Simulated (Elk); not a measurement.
**How strain along c moves the moments of SrCoO3**

How does strain along c change the magnetic state of SrCoO3?

Calculated with Elk 11.2.3 (patched build); Wu-Cohen GGA with U = 4.40 eV, J = 0.90 eV on Co d (around mean field); all-electron APW+lo, Dirac cores, scalar-relativistic bands.

## Step 1: Set-up

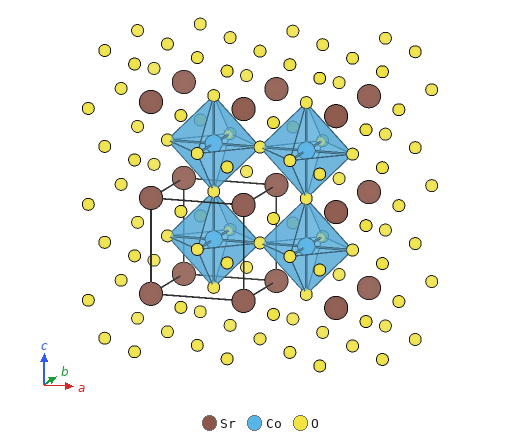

Start, viewed slightly off an axis; strontium brown, cobalt blue, oxygen yellow. 2×1×2 cells are drawn. Some periodic images of atoms are drawn too.

## Step 2: Factor 0.94, start ferro +

The series opens at one end, with each start in turn. A Hubbard U of customary size acts on the open shell; it was not fitted to this crystal.

Lengths along c scale by the factor. Atoms keep their fractional places. The sphere radii are fixed at values that fit the tightest cell, so that all points share one basis rule.

Moments are seeded by fields in the spheres (the last three columns under atoms), set against the wanted direction and reduced each loop.

elk.in

```
! muffin-tin radii typed in the species files (bohr): Co 1.9033, Sr 2.0619, O 1.4275
tasks
  0

xctype
  100 118 130

rgkmax
  7.0

nempty
  12

swidth
  0.0005

reducebf
  0.6

epsengy
  1e-05

maxscl
  100

lmaxi
  2

nrmtscf
  0.5

spinpol
  .true.

sppath
  './'

avec
  7.23557235858 0.00000000000 0.00000000000
  0.00000000000 7.23557235858 0.00000000000
  0.00000000000 0.00000000000 6.80143801706

atoms
  3
  'Sr.in'
  1
  0.0000000000 0.0000000000 0.0000000000   0.000000 0.000000 0.000000
  'Co.in'
  1
  0.5000000000 0.5000000000 0.5000000000   0.000000 0.000000 -0.450000
  'O.in'
  3
  0.5000000000 0.5000000000 0.0000000000   0.000000 0.000000 0.000000
  0.0000000000 0.5000000000 0.5000000000   0.000000 0.000000 0.000000
  0.5000000000 0.0000000000 0.5000000000   0.000000 0.000000 0.000000

ngridk
  6 6 6

dft+u
  2 1
  2 2 0.161697 0.033074
```

Started as:

```
$ OMP_NUM_THREADS=4 elk
```

Numbers of over 12 decimals in the logs are rounded to 6 here.

The log of the run:

```text
Warning(gndstate): core states of species 1 leak from the muffin-tin :   0.6968971556E-03
Warning(gndstate): core states of species 2 leak from the muffin-tin :   0.5604114674E-02
Warning(gndstate): forces or DFT+U at lmaxo under 8 : 6
  [figures from our tests cut]: type lmaxo 8 and lmaxapw 10

--- INFO.OUT ---
┌─────────────────────────┐
│ Elk code version 11.2.3 │
└─────────────────────────┘

All units are atomic (Hartree, Bohr, etc.)

┌─────────────────────────────────────────────────┐
│ Ground-state run starting from atomic densities │
└─────────────────────────────────────────────────┘

Lattice vectors :
   7.235572359       0.000000000       0.000000000
   0.000000000       7.235572359       0.000000000
   0.000000000       0.000000000       6.801438017

Species : 1 (Sr)
 parameters loaded from : Sr.in
 name : strontium
 nuclear charge    :   -38.00000000
 electronic charge :    38.00000000
 atomic mass :    159721.4892
 muffin-tin radius :    2.061900000
 number of radial points in muffin-tin :    297
 inner part over the whole radius :   0.9529657175E-02
 number on inner part of muffin-tin    :    205
 approximate nuclear radius :   0.8067967193E-04
 number of mesh points to nuclear radius :     96
 atomic positions (lattice), magnetic fields (Cartesian) :
  1 :   0.00000000  0.00000000  0.00000000    0.00000000  0.00000000  0.00000000

Species : 2 (Co)
 parameters loaded from : Co.in
 name : cobalt
 nuclear charge    :   -27.00000000
 electronic charge :    27.00000000
 atomic mass :    107428.6517
 muffin-tin radius :    1.903300000
 number of radial points in muffin-tin :    249
 inner part over the whole radius :   0.9755683615E-02
 number on inner part of muffin-tin    :    171
 approximate nuclear radius :   0.7243775530E-04
 number of mesh points to nuclear radius :     78
 atomic positions (lattice), magnetic fields (Cartesian) :
  1 :   0.50000000  0.50000000  0.50000000    0.00000000  0.00000000 -0.45000000

Species : 3 (O)
 parameters loaded from : O.in
 name : oxygen
 nuclear charge    :   -8.000000000
 electronic charge :    8.000000000
 atomic mass :    29165.12205
 muffin-tin radius :    1.427500000
 number of radial points in muffin-tin :    149
 inner part over the whole radius :   0.9367010751E-02
 number on inner part of muffin-tin    :     99
 approximate nuclear radius :   0.5115538663E-04
 number of mesh points to nuclear radius :     39
 atomic positions (lattice), magnetic fields (Cartesian) :
  1 :   0.50000000  0.50000000  0.00000000    0.00000000  0.00000000  0.00000000
  2 :   0.00000000  0.50000000  0.50000000    0.00000000  0.00000000  0.00000000
  3 :   0.50000000  0.00000000  0.50000000    0.00000000  0.00000000  0.00000000

Total number of atoms per unit cell :    5
Total muffin-tin volume :    102.1542011
 ratio of muffin-tin to unit cell volume :   0.2868862310

Spin treatment :
 spin-polarised
 global magnetic field (Cartesian) :    0.000000000       0.000000000       0.000000000
 collinear magnetisation in z-direction

Number of Bravais lattice symmetries :   16
Number of crystal symmetries         :   16
Crystal has inversion symmetry
Real symmetric eigensolver will be used

k-point grid :      6     6     6
k-point offset :    0.000000000       0.000000000       0.000000000
k-point set is reduced with full crystal symmetry group
Total number of k-points :       40

Muffin-tin radius times maximum |G+k| :    7.000000000
 using average radius
Maximum |G+k| for APW functions       :    4.243607309
Maximum (1/2)|G+k|²                   :    9.004101495
Maximum |G| for potential and density :    12.00000000
Constant for pseudocharge density :    6
 order of it for each species :   13  13  13
 order of it for pair densities of each species (exact exchange by exxq0 0: 13) :   13  13   5
Radial integration step length :    1

G-vector grid sizes :     28    28    27
Number of G-vectors :    10385

Maximum angular momentum used for
 APW functions            :    8
 outer part of muffin-tin :    6
 inner part of muffin-tin :    2

Number of empty states         :     60
Total number of valence states :    164
Total number of core states    :     46

Third-order local-orbitals added for an l without core states : T
Total number of local-orbitals :     54

Using Libxc version 7.0.0
Exchange-correlation functional :    100   118   130
 gga_x_wc; gga_c_pbe
 gradient requirement :    2
 generalised gradient approximation (GGA)

DFT+U calculation
 around mean field (AMF)
 see Phys. Rev. B 49, 14211 (1994)
 species : 2 (Co), l = 2, U =   0.16169700, J =   0.03307400

Smearing type :    3
 Fermi-Dirac
Smearing width :   0.5000000000E-03
Effective electronic temperature (K) :    157.8875124

Mixing type :    3
 Broyden mixing, J. Phys. A: Math. Gen. 17, L317 (1984)

Kohn-Sham potential initialised from atomic data

┌──────────────────────────────┐
│ Self-consistent loop started │
└──────────────────────────────┘

┌─────────────────┐
│ Loop number : 1 │
└─────────────────┘

Energies :
 Fermi                       :     0.227183
 sum of occupied eigenvalues :     -2788.8803288718
 electron kinetic            :      4906.8380193162
 core electron kinetic       :      4680.8293677670
 Coulomb                     :     -9516.2667499002
 Coulomb potential           :     -7456.5959237170
 nuclear-nuclear             :     -688.67765894834
 electron-nuclear            :     -10212.604172957
 Hartree                     :      1385.0150820049
 Madelung                    :     -5787.9687880417
 xc potential                :     -238.94780625233
 xc effective B-field        :    -0.199299
 external B-field            :      0.000000
 exchange                    :     -185.12548018828
 correlation                 :     -3.986467
 DFT+U                       :     0.46752890325892E-02
 electron entropic           :    -0.64956842169405E-04
 total energy                :     -4798.5360672626
 (external B-field energy excluded from total)

Density of states at Fermi energy :    87.52198201
 (states/Hartree/unit cell)

Estimated indirect band gap :   0.3659732985E-03
 from k-point 6 to k-point 9
Estimated direct band gap   :   0.1706566581E-02
 at k-point 8

Charges :
 core                        :    46.00000000
 valence                     :    43.00000000
 interstitial                :    9.242898563
 muffin-tins (core leakage)
  species : 1 (Sr)
   atom 1                    :    34.84148633     (  0.7082069740E-03)
  species : 2 (Co)
   atom 1                    :    23.68423579     (  0.6096229973E-02)
  species : 3 (O)
   atom 1                    :    7.103442128     ( -0.5516170639E-04)
   atom 2                    :    7.063968595     ( -0.5516382314E-04)
   atom 3                    :    7.063968595     ( -0.5516382314E-04)
 total in muffin-tins        :    79.75710144
 total calculated charge     :    88.99315803
 total charge                :    89.00000000
 error                       :   0.6841970243E-02

Moments :
 interstitial                :   0.1806833062
 muffin-tins
  species : 1 (Sr)
   atom 1                    :   0.3256968452E-02
  species : 2 (Co)
   atom 1                    :    2.992783523
  species : 3 (O)
   atom 1                    :   0.8573667667E-01
   atom 2                    :   0.6591542278E-01
   atom 3                    :   0.6591542278E-01
 total in muffin-tins        :    3.213608013
 total moment                :    3.394291319

[... earlier loops left out ...]

┌──────────────────┐
│ Loop number : 62 │
└──────────────────┘

Energies :
 Fermi                       :     0.294758
 sum of occupied eigenvalues :     -2779.5708138819
 electron kinetic            :      4913.4340852433
 core electron kinetic       :      4680.3992951337
 Coulomb                     :     -9522.1006301866
 Coulomb potential           :     -7445.8287989117
 nuclear-nuclear             :     -688.67765894834
 electron-nuclear            :     -10235.035209133
 Hartree                     :      1401.6122378947
 Madelung                    :     -5799.1862307308
 xc potential                :     -247.13491034222
 xc effective B-field        :    -0.41189947596962E-01
 external B-field            :      0.000000
 exchange                    :     -185.26409844951
 correlation                 :     -4.018457
 DFT+U                       :     0.50650722372579E-01
 electron entropic           :    -0.34537810528054E-04
 total energy                :     -4797.8984842075
 (external B-field energy excluded from total)

Density of states at Fermi energy :    45.93501173
 (states/Hartree/unit cell)

Estimated indirect band gap :   0.1145409768E-02
 from k-point 16 to k-point 18
Estimated direct band gap   :   0.1233532728E-01
 at k-point 16

Charges :
 core                        :    46.00000000
 valence                     :    43.00000000
 interstitial                :    9.468210920
 muffin-tins (core leakage)
  species : 1 (Sr)
   atom 1                    :    34.94798706     (  0.6968971556E-03)
  species : 2 (Co)
   atom 1                    :    24.85669558     (  0.5604114674E-02)
  species : 3 (O)
   atom 1                    :    6.593769336     ( -0.5514611630E-04)
   atom 2                    :    6.566668553     ( -0.5514970789E-04)
   atom 3                    :    6.566668553     ( -0.5514970789E-04)
 total in muffin-tins        :    79.53178908
 total calculated charge     :    88.99369940
 total charge                :    89.00000000
 error                       :   0.6300596136E-02

Moments :
 interstitial                :  -0.1547319888
 muffin-tins
  species : 1 (Sr)
   atom 1                    :  -0.6313712608E-02
  species : 2 (Co)
   atom 1                    :  -0.2068206607
  species : 3 (O)
   atom 1                    :  -0.2947155413
   atom 2                    :  -0.1687144582
   atom 3                    :  -0.1687144582
 total in muffin-tins        :  -0.8452788310
 total moment                :   -1.000010820

┌──────────────────────────────┐
│ Self-consistent loop stopped │
└──────────────────────────────┘

Warning : core states of species 1 leak from the muffin-tin :   0.6968971556E-03

Warning : core states of species 2 leak from the muffin-tin :   0.5604114674E-02

Warning : forces or DFT+U at lmaxo under 8 : 6

Wrote STATE.OUT
```

Run time: 3.2 min. Hardware: 4 threads of Arm Neoverse V2, shared host; peak memory 0.17 GiB.

Spin moment in the muffin-tin sphere by atom:

```tsv
atom	spin moment in the muffin-tin sphere (μB)
Sr1	-0.006
Co2	-0.207
O3	-0.295
O4	-0.169
O5	-0.169
```

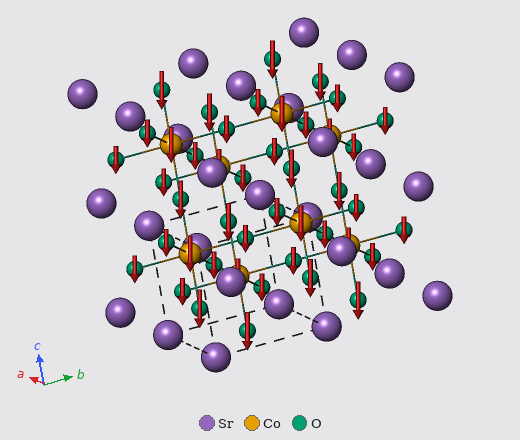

Spin moment in the muffin-tin sphere as arrows, the longest 0.295 μB. Up and down stand for the sign. Arrows give size and sign along the axis of quantisation, drawn up and down the page. 2×2×2 cells are drawn. Some periodic images of atoms are drawn too.

Read from the output:

| Property | Result |
| --- | --- |
| density of states at the Fermi level | 1.688 states/eV/cell |
| moment between the spheres | -0.1547 μB |
| magnetization | -1.000 μB |
| final state | ferromagnetic |

The seeded moments ended reversed as a whole, which leaves the pattern as it was.

After 62 cycles the largest moment stands at 0.295 μB.

## Step 3: Factor 0.94, start no spin polarisation

Changes to elk.in since step 2:

```diff
@@ -16,5 +16,2 @@
 
-reducebf
-  0.6
-
 epsengy
@@ -30,5 +27,2 @@
   0.5
-
-spinpol
-  .true.
 
@@ -49,3 +43,3 @@
   1
-  0.5000000000 0.5000000000 0.5000000000   0.000000 0.000000 -0.450000
+  0.5000000000 0.5000000000 0.5000000000   0.000000 0.000000 0.000000
   'O.in'
```

Started as:

```
$ OMP_NUM_THREADS=4 elk
```

The log of the run:

```text
Warning(gndstate): core states of species 1 leak from the muffin-tin :   0.6971089188E-03
Warning(gndstate): core states of species 2 leak from the muffin-tin :   0.5631583326E-02
Warning(gndstate): forces or DFT+U at lmaxo under 8 : 6
  [figures from our tests cut]: type lmaxo 8 and lmaxapw 10

--- INFO.OUT ---
┌─────────────────────────┐
│ Elk code version 11.2.3 │
└─────────────────────────┘

All units are atomic (Hartree, Bohr, etc.)

┌─────────────────────────────────────────────────┐
[...]
atom 2                    :    6.563619259     ( -0.5515002533E-04)
   atom 3                    :    6.563619259     ( -0.5515002533E-04)
 total in muffin-tins        :    79.54229739
 total calculated charge     :    88.99368043
 total charge                :    89.00000000
 error                       :   0.6319566514E-02

┌──────────────────────────────┐
│ Self-consistent loop stopped │
└──────────────────────────────┘

Warning : core states of species 1 leak from the muffin-tin :   0.6971089188E-03

Warning : core states of species 2 leak from the muffin-tin :   0.5631583326E-02

Warning : forces or DFT+U at lmaxo under 8 : 6

Wrote STATE.OUT

[key lines of the parts left out:]
total energy                :     -4797.8889508912
```

It took 44 s on 4 threads; peak memory 0.15 GiB.

This step gave:

```
density of states at the Fermi level : 7.202 states/eV/cell
final state                          : non-magnetic (no spin polarisation)
```

It lies 259 meV a seeded atom over the parallel start.

## Step 4: Factor 1.06, start ferro +

The other end of the series.

Changes to elk.in since step 3:

```diff
@@ -16,2 +16,5 @@
 
+reducebf
+  0.6
+
 epsengy
@@ -28,2 +31,5 @@
 
+spinpol
+  .true.
+
 sppath
@@ -34,3 +40,3 @@
   0.00000000000 7.23557235858 0.00000000000
-  0.00000000000 0.00000000000 6.80143801706
+  0.00000000000 0.00000000000 7.66970670009
 
@@ -43,3 +49,3 @@
   1
-  0.5000000000 0.5000000000 0.5000000000   0.000000 0.000000 0.000000
+  0.5000000000 0.5000000000 0.5000000000   0.000000 0.000000 -0.450000
   'O.in'
```

Started as:

```
$ OMP_NUM_THREADS=4 elk
```

The log of the run:

```text
Warning(gndstate): core states of species 1 leak from the muffin-tin :   0.6937445381E-03
Warning(gndstate): core states of species 2 leak from the muffin-tin :   0.5523616244E-02
Warning(gndstate): forces or DFT+U at lmaxo under 8 : 6
  [figures from our tests cut]: type lmaxo 8 and lmaxapw 10

--- INFO.OUT ---
┌─────────────────────────┐
│ Elk code version 11.2.3 │
└─────────────────────────┘

All units are atomic (Hartree, Bohr, etc.)

┌─────────────────────────────────────────────────┐
[...]
species : 2 (Co)
   atom 1                    :  -0.9856141994E-01
  species : 3 (O)
   atom 1                    :  -0.1993114867
   atom 2                    :  -0.2602855306
   atom 3                    :  -0.2602855306
 total in muffin-tins        :  -0.8224942465
 total moment                :  -0.9999926248

┌──────────────────────────────┐
│ Self-consistent loop stopped │
└──────────────────────────────┘

Warning : core states of species 1 leak from the muffin-tin :   0.6937445381E-03

Warning : core states of species 2 leak from the muffin-tin :   0.5523616244E-02

Warning : forces or DFT+U at lmaxo under 8 : 6

Wrote STATE.OUT

[key lines of the parts left out:]
total energy                :     -4797.8890337976
```

Wall time 4.8 min (4 threads); peak memory 0.18 GiB.

This step gave:

| Quantity | Value |
| --- | --- |
| density of states at the Fermi level | 3.959 states/eV/cell |
| moment between the spheres | -0.1775 μB |
| magnetization | -1.0000 μB |
| final state | weakly magnetic |
| largest moment | 0.2603 μB |

The seeded moments ended reversed as a whole, which leaves the pattern as it was.

After 86 cycles the largest moment stands at 0.260 μB.

(Continued in part 2 of 2.)

[Logs and program files are shortened in this print: banners, set-up blocks, solver, clock and traceback lines can be left out without a mark of their own.]

[Logs are printed without paths, hosts, clocks, repeated set-up lines and the standing remarks that a program may print on its own settings, such as how far it seeks lower states.]

[Hosts, paths, dates, database ids (printed as entryN), source tags and the programs' standing remarks are cut or masked in the printed files.]

[Where a cell is said to come from a database of computed structures, the database is the Materials Project.]
